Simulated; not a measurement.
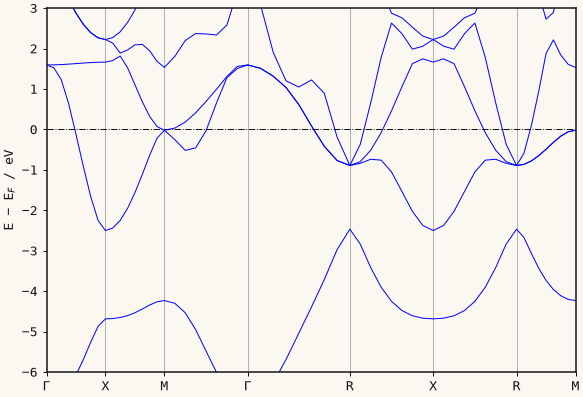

Band structure. Energies are counted from the Fermi level. The path runs straight from each named point to the next.

**Which Bravais lattice do the labels of the path belong to?**

A simple cubic lattice: the path Γ–X–M–Γ–R–X–R–M runs through the special points of its Brillouin zone.

Calculation on SrHg, space group Pm-3m, 2 atoms in the cell.

Method: DFT, PBE, all-electron PAW with datasets made for the crystal, scalar-relativistic, no spin polarisation, 8×8×8 k mesh, 260 eV cutoff.

**Does this material conduct, going by its bands?**

A metal: 3 bands cross the Fermi level along this path.

Spin-orbit coupling is left out, which matters for Hg.

Time and hardware: the run behind this (2 atoms in its input) took 8.4 s (wall time) on one thread (processor not recorded). The program was a development build.
